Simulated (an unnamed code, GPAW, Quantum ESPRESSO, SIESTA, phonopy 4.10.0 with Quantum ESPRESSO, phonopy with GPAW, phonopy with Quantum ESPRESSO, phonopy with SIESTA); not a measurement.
# Be2C (Fm-3m): bases and programs for finite displacements

Aim: the phonons of Be2C (Fm-3m) from the forces of several programs and bases.

Calculated with Quantum ESPRESSO 7.5; DFT PBE, scalar-relativistic, plane waves, SSSP efficiency pseudopotentials (first level).

The database entry behind the starting cell differs from later determinations by our own check (0.1 to 0.3 % short, probably kX units), so it need not match the best structure at ambient conditions.

**1. The starting structure**

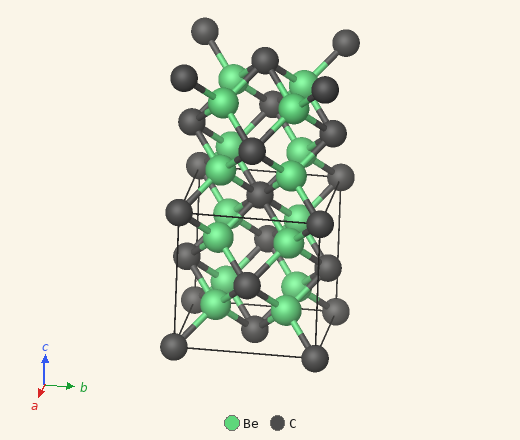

The cell as given, slightly off an axis (beryllium green, carbon dark grey). 1×1×2 cells are drawn. This picture shows the conventional cell, with its axes. Some periodic images of atoms are drawn too.

**2. A first look**

A cheap run with smearing and empty bands tells whether the crystal has a gap, which sets the smearing width and the k meshes later on.

This step: DFT PBE, scalar-relativistic, plane waves, PAW; PAW set soft_1 (unnamed code).

Input file input.yaml:

```yaml
crystal:
  lattice:
    - [-2.165, 0.0, 2.165]
    - [0.0, 2.165, 2.165]
    - [-2.165, 2.165, 0.0]
  atoms:
    - { symbol: Be, position: [0.75, 0.75, 0.75] }
    - { symbol: Be, position: [0.25, 0.25, 0.25] }
    - { symbol: C, position: [0.0, 0.0, 0.0] }
kpoints:
  mp_grid: { grid: [8, 8, 8] }
hamiltonian:
  xc: pbe
  pseudopotentials: { kind: paw, paw: { folder: soft_1 } }
scf:
  occupations: { method: gaussian, width: 0.1 }
output:
  forces: true
  stress: true
  eigenvalues: true
```

Launch:

```console
$ dft run input.yaml --threads 4 --pin off --max-ram 9216MiB --backend cpu --events-out ev --progress --plain --runs-dir out
```

Numbers of over 12 decimals in the logs are rounded to 6 here.

The log of the run:

```text
Engine: dft, aarch64-unknown-linux-gnu
Pseudopotentials: kind: paw
Pseudopotential: Be, paw, valence charge 2, recommended cutoff 420 eV (normal), soft_1/Be.paw
Pseudopotential: C, paw, valence charge 4, recommended cutoff 420 eV (normal), soft_1/C.paw
Functional definition: PBE
  parameter kappa = 0.804
  parameter beta = 0.066725
  exchange = pbe_x(kappa = kappa, mu = beta*pi^2/3)
  correlation = pbe_c(beta = beta)
Crystal: 3 atoms, lattice volume = 20.296 Å³
Basis set: ecut = 420 eV, 411 PW (Γ), exchange–correlation on 48×48×48 points (8 copies of the dense FFT grid, shifted against one another)
Bands: 8, of which v1, the nominal top of the filled ones, is band 4 counted from 1 (3 counted from 0)
Symmetry: 48 space group operations
Space group: Fm-3m (ITA 225), of the structure as read, at distance tolerance 2.7e-5 Å
k-points: 29 of 512
Non-local potential: Be, projectors of the file, l = 0: 2, l = 1: 2, l = 2: 1
[...]
E_ewald      = -240.132385
  E_smearing   = -0.000000  (= −TS)
  E_closure    = 0.000000  (closes the sum)
  Σ components = -437.176218   (vs F -437.176218, Δ=0.00e0)
--- Forces (eV/Å), atoms counted from 1 ---
  atom   1  Be    -0.00000000     0.00000000    -0.00000000
  atom   2  Be    -0.00000000    -0.00000000     0.00000000
  atom   3  C      0.00000000     0.00000000    -0.00000000
  max |Σ_I F_I| component: 3.70e-17 eV/Å
--- Stress (GPa, compression-positive) ---
       -0.325314      -0.000000       0.000000
       -0.000000      -0.325314       0.000000
        0.000000       0.000000      -0.325314
  P = ⅓ Tr σ = -0.3253 GPa (-3.253 kbar)
--- Band table (eV; the first three rows and the last of 29) ---
  k-point 0: bands = ["-5.4465", "9.5796", "9.5796", "9.5796", "13.7196", "13.7196", "13.7196", "16.3171"]
  k-point 1: bands = ["-5.1978", "7.7046", "9.1378", "9.1378", "14.3603", "14.3603", "14.8091", "16.9155"]
  k-point 2: bands = ["-4.4694", "4.7563", "8.4161", "8.4161", "15.0723", "15.0723", "15.7499", "18.1972"]
  k-point 28: bands = ["-1.5139", "3.3330", "3.6821", "3.6821", "15.2996", "17.7124", "19.1065", "19.1065"]
[key lines of the parts left out:]
SCF converged after 7 iterations
Free energy (F): -437.176218 eV
Fermi energy:    10.165269 eV
```

Elapsed: 3.2 s, on 4 threads of Arm Neoverse V1, shared host; peak memory 0.3 GiB; 1.2 s of CPU time.

Worked out from the results:

```yaml
pressure: -0.3253 GPa
gap_on_the_k_mesh: 1.171 eV
volume_per_atom: 6.765 Å³
```

A gap of 1.2 eV opens on this mesh, so the crystal is taken as an insulator; the start stands at -0.33 GPa.

**3. Relaxing the cell, Quantum ESPRESSO PBE**

A level has its own equilibrium cell, which is sought here; levels that aren't relaxed below take the first one's cell. Plane waves with SSSP efficiency potentials: the basis doesn't move with the atoms and converges with the cutoff.

This step: DFT PBE, scalar-relativistic, plane waves, SSSP efficiency pseudopotentials (Quantum ESPRESSO 7.5).

Input file relax.py:

```python
import os
import numpy as np
from ase.io import read, write
from ase.calculators.espresso import Espresso, EspressoProfile
from ase.constraints import FixSymmetry
from ase.optimize import BFGS
from ase.filters import FrechetCellFilter

def calculator(label):
    return Espresso(profile=EspressoProfile(command='mpirun -n 4 pw.x -nk 4', pseudo_dir=os.path.abspath('pseudo')), directory=label,
                    pseudopotentials={'Be': 'Be.upf', 'C': 'C.upf'}, kpts=(10, 10, 10),
                    input_data=dict(ecutwfc=81.0, ecutrho=648.0, occupations='smearing', smearing='gaussian', degauss=0.002, conv_thr=1e-10,
                                    mixing_beta=0.7, electron_maxstep=200, tprnfor=True, tstress=True))

atoms = read('POSCAR')
atoms.set_constraint(FixSymmetry(atoms, symprec=1e-3))
atoms.calc = calculator('relax')
opt = BFGS(FrechetCellFilter(atoms), trajectory='relax.traj')
if not opt.run(fmax=0.002, steps=80):
    raise RuntimeError('relaxation not converged')
print('cell', atoms.cell.cellpar().round(4), 'volume per atom', round(atoms.get_volume() / len(atoms), 4))
```

Input file POSCAR:

```
Be C 
 1.0000000000000000
    -2.1650000000000000    0.0000000000000000    2.1650000000000000
     0.0000000000000000    2.1650000000000000    2.1650000000000000
    -2.1650000000000000    2.1650000000000000    0.0000000000000000
 Be  C  
   2   1
Direct
  0.7500000000000000  0.7500000000000000  0.7500000000000000
  0.2500000000000000  0.2500000000000000  0.2500000000000000
 -0.0000000000000000  0.0000000000000000 -0.0000000000000000
```

Launch:

```console
$ python relax.py
```

The log of the run:

```text
[clock times left out]
Step          Energy          fmax
BFGS:    0    -1020.270189        0.016386
BFGS:    1    -1020.270201        0.014358
BFGS:    2    -1020.270239        0.000174
cell [ 3.0637  3.0637  3.0637 60.     60.     60.    ] volume per atom 6.778
```

Little changed from the start: no atom moved by 0.005 Å and no cell edge by 0.1 %.

Numbers from this step:

- volume per atom: 6.778 Å³

The cutoff is raised for this step, since the stress converges more slowly than the forces and a low one would shrink the cell.

**4. Displaced cells, Quantum ESPRESSO PBE (own cell)**

Moving one atom of a 2×2×2 supercell by 0.01 Å and reading all forces gives a row of force constants; symmetry keeps the number of cells small.

Input file forces.py:

```python
import os
import numpy as np
from ase.io import read, write
from ase.calculators.espresso import Espresso, EspressoProfile
from glob import glob

def calculator(label):
    return Espresso(profile=EspressoProfile(command='mpirun -n 4 pw.x -nk 4', pseudo_dir=os.path.abspath('pseudo')), directory=label,
                    pseudopotentials={'Be': 'Be.upf', 'C': 'C.upf'}, kpts=(5, 5, 5),
                    input_data=dict(ecutwfc=60.0, ecutrho=480.0, occupations='smearing', smearing='gaussian', degauss=0.002, conv_thr=1e-10,
                                    mixing_beta=0.7, electron_maxstep=200, tprnfor=True, tstress=False))

forces = []
for name in sorted(glob('POSCAR-*')):
    atoms = read(name, format='vasp')
    atoms.calc = calculator(name.replace('POSCAR', 'disp'))
    forces.append(atoms.get_forces())
    print(name, 'energy', round(atoms.get_potential_energy(), 6), 'eV  largest force', round(float(abs(forces[-1]).max()), 5), 'eV/A', flush=True)
np.save('forces.npy', np.array(forces))
```

Input file POSCAR:

```
Be C 
 1.0000000000000000
    -2.1663655000000004    0.0000000000000000    2.1663655000000004
     0.0000000000000000    2.1663655000000008    2.1663655000000008
    -2.1663655000000004    2.1663655000000008    0.0000000000000000
 Be  C  
   2   1
Direct
  0.7499999999999999  0.7499999999999998  0.7500000000000001
  0.2500000000000000  0.2500000000000000  0.2500000000000000
 -0.0000000000000000  0.0000000000000000 -0.0000000000000000
```

Input file displace.py:

```python
import phonopy
from phonopy.interface.calculator import read_crystal_structure, write_supercells_with_displacements

cell, info = read_crystal_structure('POSCAR', interface_mode='vasp')
ph = phonopy.Phonopy(cell, supercell_matrix=[2, 2, 2], primitive_matrix='P')
ph.generate_displacements(distance=0.01)
write_supercells_with_displacements('vasp', ph.supercell, ph.supercells_with_displacements)
ph.save('phonopy_disp.yaml')
print(len(ph.supercells_with_displacements), 'displaced supercells of', len(ph.supercell), 'atoms')
```

Launch:

```console
$ python displace.py
$ python forces.py
```

The log of the run:

```text
POSCAR-001 energy -8162.13314 eV  largest force 0.09137 eV/A
POSCAR-002 energy -8162.132891 eV  largest force 0.12661 eV/A
```

The largest force components lie between 0.091 and 0.13 eV/Å. The forces are taken at 60 Ry, well under the cutoff of the relaxation, so they carry a larger basis error.

**5. Force constants by phonopy, Quantum ESPRESSO PBE (own cell)**

Forces over shifts give the constants, symmetry fills in the rest, and the drift of the forces is removed so that the acoustic modes vanish at Γ. Only wavevectors that fit the supercell are exact.

Input file phonons.py:

```python
import numpy as np
import phonopy

ph = phonopy.load('phonopy_disp.yaml', produce_fc=False, is_nac=False)
f = np.load('forces.npy')
ph.forces = f - f.mean(axis=1, keepdims=True)
ph.produce_force_constants()
ph.symmetrize_force_constants()
ph.run_mesh([2, 2, 2], is_gamma_center=True)
for q, w, x in zip(ph.mesh.qpoints, ph.mesh.weights, ph.mesh.frequencies):
    print('q', np.round(q, 4), 'weight', w, 'THz', np.round(x, 3))
ph.run_mesh([15, 15, 15], is_gamma_center=True)
ph.run_thermal_properties(temperatures=[100, 300], cutoff_frequency=0.05)
for t, F, S, C in zip(*ph.thermal_properties.thermal_properties):
    print(f'T {t:.0f} K  F {F:.3f} kJ/mol  S {S:.3f} J/K/mol  Cv {C:.3f} J/K/mol')
```

Launch:

```console
$ python phonons.py
```

The log of the run:

```text
q [0. 0. 0.] weight 1 THz [-0.     0.     0.    19.069 19.069 19.069 20.884 20.884 20.884]
q [-0.5  0.   0. ] weight 4 THz [12.571 12.571 18.034 18.034 18.674 19.902 19.902 23.663 23.975]
q [-0.5 -0.5  0. ] weight 3 THz [11.958 11.958 12.474 18.123 18.123 21.73  21.73  23.12  28.655]
T 100 K  F 32.758 kJ/mol  S 0.862 J/K/mol  Cv 3.168 J/K/mol
T 300 K  F 30.998 kJ/mol  S 20.070 J/K/mol  Cv 38.949 J/K/mol
```

Worked out from the results:

* share of modes beyond 3i cm⁻¹ on the dense interpolated mesh: 0
* lowest frequency on the path: 0 cm⁻¹
* highest optical zone-centre mode (no LO-TO term): 696.6 cm⁻¹
* lowest optical zone-centre mode: 636.1 cm⁻¹
* lowest mode on the q mesh (acoustic ones at the zone centre apart): 398.9 cm⁻¹

No LO-TO term; unit eigenvectors of the mass-weighted matrix. Modes at Γ, with each element's share of the kinetic energy:

| mode | frequency (cm⁻¹) | symmetry | Be % | C % |
| --- | --- | --- | --- | --- |
| 1 | 0.0 | T1u | 60 | 40 |
| 2 | 0.0 | T1u | 60 | 40 |
| 3 | 0.0 | T1u | 60 | 40 |
| 4 | 636.1 | T1u | 40 | 60 |
| 5 | 636.1 | T1u | 40 | 60 |
| 6 | 636.1 | T1u | 40 | 60 |
| 7 | 696.6 | T2g | 100 | 0 |
| 8 | 696.6 | T2g | 100 | 0 |
| 9 | 696.6 | T2g | 100 | 0 |

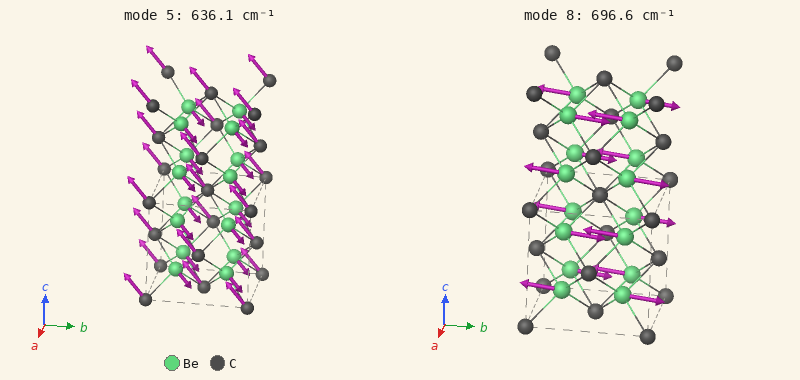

Displacement patterns of modes 5 and 8 at Γ; arrows are exaggerated. 1×1×2 conventional cells are drawn. Some periodic images of atoms are drawn too.

Frequencies (cm⁻¹) at each irreducible wavevector; negative means imaginary. Frequencies by wavevector:

| q (fractions) | star | mode 1 | mode 2 | mode 3 | mode 4 | mode 5 | mode 6 | mode 7 | mode 8 | mode 9 |
| --- | --- | --- | --- | --- | --- | --- | --- | --- | --- | --- |
| 0 0 0 | 1 | 0 | 0 | 0 | 636.1 | 636.1 | 636.1 | 696.6 | 696.6 | 696.6 |
| -0.5 0 0 | 4 | 419.3 | 419.3 | 601.6 | 601.6 | 622.9 | 663.9 | 663.9 | 789.3 | 799.7 |
| -0.5 -0.5 0 | 3 | 398.9 | 398.9 | 416.1 | 604.5 | 604.5 | 724.8 | 724.8 | 771.2 | 955.8 |

Phonopy, no LO-TO term. Phonon branches along the path, in cm⁻¹:

| point | branch 1 | branch 2 | branch 3 | branch 4 | branch 5 | branch 6 | branch 7 | branch 8 | branch 9 |
| --- | --- | --- | --- | --- | --- | --- | --- | --- | --- |
| Γ | 0 | 0 | 0 | 636 | 636 | 636 | 697 | 697 | 697 |
| X | 399 | 399 | 416 | 604 | 604 | 725 | 725 | 771 | 956 |
| U | 402 | 430 | 504 | 568 | 676 | 719 | 735 | 736 | 901 |
| jump to K | 402 | 430 | 504 | 568 | 676 | 719 | 735 | 736 | 901 |
| Γ | 0 | 0 | 0 | 636 | 636 | 636 | 697 | 697 | 697 |
| L | 419 | 419 | 602 | 602 | 623 | 664 | 664 | 789 | 800 |
| W | 375 | 449 | 573 | 573 | 616 | 708 | 708 | 832 | 863 |
| X | 399 | 399 | 416 | 604 | 604 | 725 | 725 | 771 | 956 |

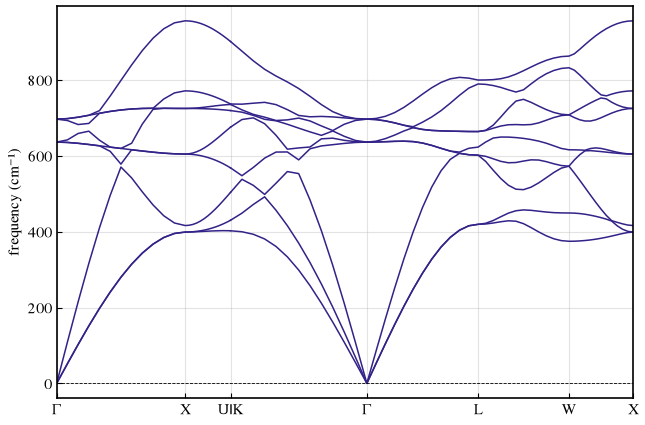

Phonon branches along the path.

The phonon density of states has structure finer than the step of the table below, so its rows give means over 50 cm⁻¹, whole bins alone (the curve runs from -10 to 993 cm⁻¹). Peaks (cm⁻¹: height): Be 387.3: 0.0164, 450.4: 0.0143, 627.0: 0.0139, 702.6: 0.0222, 809.8: 0.0103; C 412.5: 0.00311, 620.6: 0.0160, 690.0: 0.0163.

Phonopy on the run's constants, 21x21x21 mesh, Gaussian sigma 7.2 cm-1. Table of phonon density of states by wavenumber; means over each step; values in 1/cm⁻¹/cell:

| wavenumber (cm⁻¹) | Be | C |
| --- | --- | --- |
| 50 | 3.8e-5 | 2.4e-5 |
| 100 | 1.5e-4 | 9.9e-5 |
| 150 | 3.4e-4 | 2.1e-4 |
| 200 | 6.6e-4 | 4.0e-4 |
| 250 | 0.00119 | 6.6e-4 |
| 300 | 0.00220 | 0.00106 |
| 350 | 0.00510 | 0.00172 |
| 400 | 0.0131 | 0.00258 |
| 450 | 0.0114 | 0.00247 |
| 500 | 0.00718 | 0.00169 |
| 550 | 0.00739 | 0.00253 |
| 600 | 0.0118 | 0.0105 |
| 650 | 0.0104 | 0.0106 |
| 700 | 0.0189 | 0.0135 |
| 750 | 0.0119 | 0.00913 |
| 800 | 0.00826 | 0.00227 |
| 850 | 0.00579 | 5.1e-4 |
| 900 | 0.00318 | 1.1e-4 |
| 950 | 8.7e-4 | 9.0e-6 |

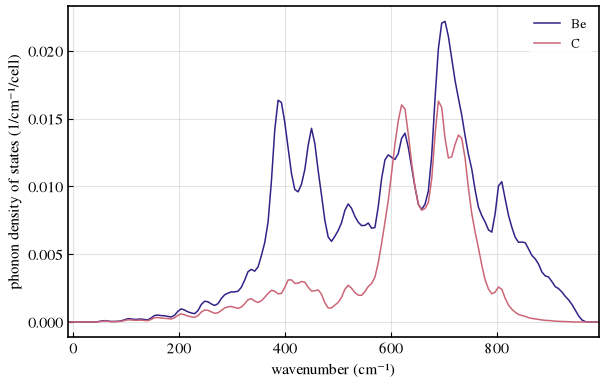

Phonon density of states against wavenumber.

The lowest mode on the 2×2×2 mesh, acoustic ones at Γ apart, lies at 399 cm⁻¹.

**6. The level's own cell, GPAW PBE**

A level has its own equilibrium cell, which is sought here; levels that aren't relaxed below take the first one's cell. Plane waves don't move with the atoms and converge with the cutoff; the PAW setups add fixed atomic parts.

This step: DFT PBE, scalar-relativistic, plane waves, GPAW PAW setups (GPAW 26.7.0).

Input file relax.py:

```python
import os
import numpy as np
from ase.io import read, write
from gpaw import GPAW, PW, FermiDirac
from ase.constraints import FixSymmetry
from ase.optimize import BFGS
from ase.filters import FrechetCellFilter

def calculator(label):
    return GPAW(mode=PW(850), xc='PBE', kpts={'size': (10, 10, 10), 'gamma': True}, occupations=FermiDirac(0.01),
                convergence={'forces': 1e-4, 'density': 1e-7}, maxiter=200, txt=label + '.txt')

atoms = read('POSCAR')
atoms.set_constraint(FixSymmetry(atoms, symprec=1e-3))
atoms.calc = calculator('relax')
opt = BFGS(FrechetCellFilter(atoms), trajectory='relax.traj')
if not opt.run(fmax=0.002, steps=80):
    raise RuntimeError('relaxation not converged')
print('cell', atoms.cell.cellpar().round(4), 'volume per atom', round(atoms.get_volume() / len(atoms), 4))
```

POSCAR is that of step 4.

Launch:

```console
$ mpirun -n 4 gpaw python relax.py
```

The log of the run:

```text
[clock times left out]
Step          Energy          fmax
BFGS:    0      -17.265133        0.089200
BFGS:    1      -17.265501        0.078029
BFGS:    2      -17.266814        0.000581
cell [ 3.0741  3.0741  3.0741 60.     60.     60.    ] volume per atom 6.8474
cell [ 3.0741  3.0741  3.0741 60.     60.     60.    ] volume per atom 6.8474
cell [ 3.0741  3.0741  3.0741 60.     60.     60.    ] volume per atom 6.8474
cell [ 3.0741  3.0741  3.0741 60.     60.     60.    ] volume per atom 6.8474
```

Step by step:

| step | energy less that of the first step (eV) | volume (Å³) |
| --- | --- | --- |
| 1 | 0.0000 | 20.33 |
| 2 | -0.0004 | 20.36 |
| 3 | -0.0017 | 20.54 |

| conventional cell, symmetrised | before | after | change |
| --- | --- | --- | --- |
| a (Å) | 4.333 | 4.347 | +0.3 % |
| b (Å) | 4.333 | 4.347 | +0.3 % |
| c (Å) | 4.333 | 4.347 | +0.3 % |
| volume (Å³/atom) | 6.78 | 6.85 | +1.0 % |

Final coordinates:

```
CELL_PARAMETERS angstrom
-2.17373 0.00000 2.17373
0.00000 2.17373 2.17373
-2.17373 2.17373 0.00000
ATOMIC_POSITIONS crystal
Be 0.75000 0.75000 0.75000
Be 0.25000 0.25000 0.25000
C 0.00000 0.00000 0.00000
```

Numbers from this step:

```yaml
volume_per_atom: 6.847 Å³
```

Its volume is 1.0 % above that of the first level. The cutoff is raised for this step, since the stress converges more slowly than the forces and a low one would shrink the cell.

**7. Forces on displaced supercells, GPAW PBE (own cell)**

Input file forces.py:

```python
import os
import numpy as np
from ase.io import read, write
from gpaw import GPAW, PW, FermiDirac
from glob import glob
from ase.parallel import parprint, world

def calculator(label):
    return GPAW(mode=PW(650), xc='PBE', kpts={'size': (5, 5, 5), 'gamma': True}, occupations=FermiDirac(0.01),
                convergence={'forces': 1e-4, 'density': 1e-7}, maxiter=200, txt=label + '.txt')

forces = []
for name in sorted(glob('POSCAR-*')):
    atoms = read(name, format='vasp')
    atoms.calc = calculator(name.replace('POSCAR', 'disp'))
    forces.append(atoms.get_forces())
    parprint(name, 'energy', round(atoms.get_potential_energy(), 6), 'eV  largest force', round(float(abs(forces[-1]).max()), 5), 'eV/A', flush=True)
if world.rank == 0:
    np.save('forces.npy', np.array(forces))
```

Input file POSCAR:

```
Be C 
 1.0000000000000000
    -2.1737254999999998    0.0000000000000000    2.1737254999999998
     0.0000000000000000    2.1737255000000002    2.1737254999999998
    -2.1737254999999998    2.1737254999999998    0.0000000000000000
 Be  C  
   2   1
Direct
  0.7500000000000001  0.7500000000000002  0.7499999999999999
  0.2500000000000001  0.2500000000000000  0.2499999999999999
 -0.0000000000000000  0.0000000000000000 -0.0000000000000000
```

displace.py is that of step 4.

Launch:

```console
$ python displace.py
$ mpirun -n 4 gpaw python forces.py
```

The log of the run:

```text
POSCAR-001 energy -138.047615 eV  largest force 0.09045 eV/A
POSCAR-002 energy -138.04737 eV  largest force 0.12507 eV/A
```

Worked out from the results:

```yaml
net_force_left_over_by_displaced_cell: 0, 5.00e-5 eV/Å
```

The largest force components lie between 0.090 and 0.13 eV/Å. The forces are taken at 650 eV, well under the cutoff of the relaxation, so they carry a larger basis error.

(Part 1 of 2 ends here.)

[Host names and launcher messages were left out of these logs when they were recorded.]

[Logs are printed without paths, hosts, clocks, repeated set-up lines and the standing remarks that a program may print on its own settings, such as how far it seeks lower states.]

[Hosts, paths, dates, database ids (printed as entryN), source tags and the programs' standing remarks are cut or masked in the printed files.]
